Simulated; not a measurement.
**Single-point calculation of SnH3Cl**

SnH3Cl, computed with RKS PBE0-D4/def2-SVP.

The geometry comes from this level: PBE0-D4/def2-TZVP.

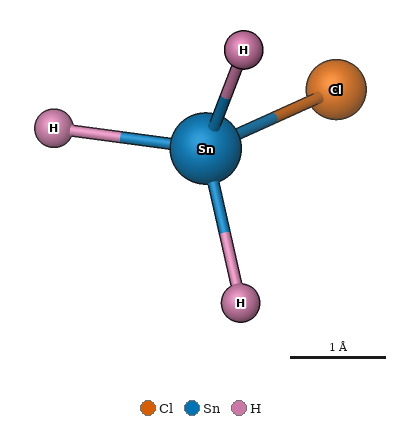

*The structure (ball-and-stick view, seen at a tilt). Sticks mark near contacts.*

Bond lengths as drawn: Cl–Sn 2.33 Å and H–Sn 1.70 Å.

**Input file**
```yaml
crystal:
  periodic: [false, false, false]
  atoms:
    - {symbol: Cl, position_ang: [-1.839361, 0.332408, 1.029866]}
    - {symbol: Sn, position_ang: [0.168907, -0.044531, -0.097513]}
    - {symbol: H, position_ang: [-0.120467, 0.362884, -1.722403]}
    - {symbol: H, position_ang: [0.522669, -1.694171, 0.111123]}
    - {symbol: H, position_ang: [1.318153, 0.969910, 0.637428]}
basis:
  gaussian: {orbitals: def2-SVP}
hamiltonian: {xc: pbe0, dispersion: d4}
output: {orbitals: {seedname: orbitals}}
```

Hardware: 2 CPU threads, shared host.

**The program's output**
```
Functional definition: PBE0
  name "PBE0"
  cite "Adamo & Barone, J. Chem. Phys. 110, 6158 (1999) doi:10.1063/1.478522"
  cite "Perdew, Burke & Ernzerhof, Phys. Rev. Lett. 77, 3865 (1996) doi:10.1103/PhysRevLett.77.3865"
  parent pbe
  parameter a = 0.25
  parameter kappa = 0.804
  parameter beta = 0.06672455060314922
  exchange = (1 - a)*pbe_x(kappa = kappa, mu = beta*pi^2/3) + a*exact_x
  correlation = pbe_c(beta = beta)
653 factors; integrals over basis functions are off by at most 4.2e-4 eV
mean field evaluation 1: about -18394.8327 eV, gradient 1.3e1 eV
mean field evaluation 2: about -18394.8607 eV, gradient 1.3e1 eV
mean field evaluation 4: about -18395.2758 eV, gradient 1.2e0 eV
mean field evaluation 8: about -18395.3218 eV, gradient 4.2e-2 eV
mean field -18395.32184563 eV, -676.0156090299 hartree, gradient 2.8e-5 eV, S^2 0.000000; 0 other end points of the search recorded, 0 dependent functions left out
reference -18395.32187204 eV, -676.0156100005 hartree; 21, 21 occupied and 38, 38 virtual orbitals, 653 factors
Total energy: -18395.39335894 eV, -676.0182370956 hartree
```

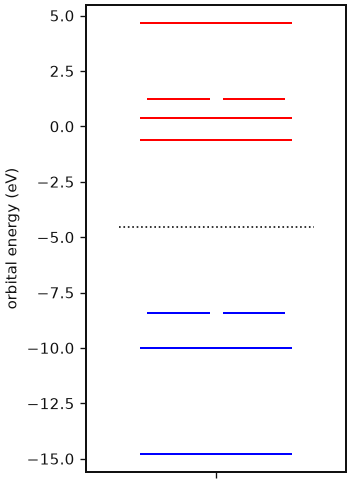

*Orbital energies near the frontier; the dotted line parts filled from empty levels, and levels within 0.02 eV of each other stand side by side.*

Highest filled −8.42 eV, lowest empty −0.62 eV, 7.80 eV apart.

**Key numbers**

| quantity | value |
| --- | --- |
| outcome | converged |
| total energy | −18395.3934 eV |
| mean-field energy | −18395.3219 eV |
| dispersion energy | −0.0715 eV |
| SCF solution under orbital rotations | stable |
| HOMO | −8.42 eV |
| LUMO | −0.62 eV |
| wall time | 0.65 s (CPU time 1.1 s) |
| peak memory | 0.13 GiB |
